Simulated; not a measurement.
# Which axis? Three views of BPO₄

BPO₄, trigonal, space group P3₁21 (No. 152); a = 4.448 Å and c = 9.910 Å. The picture shows the structure after relaxing cell and atoms with r²SCAN with rVV10 dispersion.

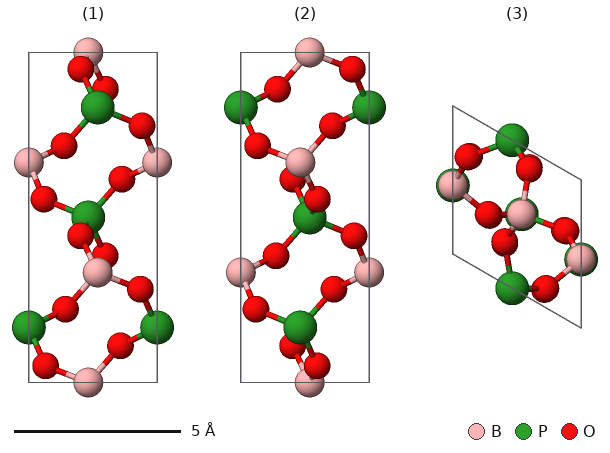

**Which panel looks down c?** Panel (3). Down c the outline of a hexagonal cell is a rhombus with angles of 60° and 120°, 4.45 Å on a side. The other two show rectangles of 3.85 by 9.91 Å, since a and b make an angle of 120° and so one of them is seen foreshortened.

Atoms that lie behind one another merge in such a view: the 23 balls drawn show at 21 places down a, 21 places down b and 12 places down c.

Measured cost: 57 s on 8 threads of Arm Neoverse V1, shared host (cell relaxation, r2SCAN+rVV10, BPO4, 18 atoms, k-mesh 6×6×2, cutoff 500 eV).
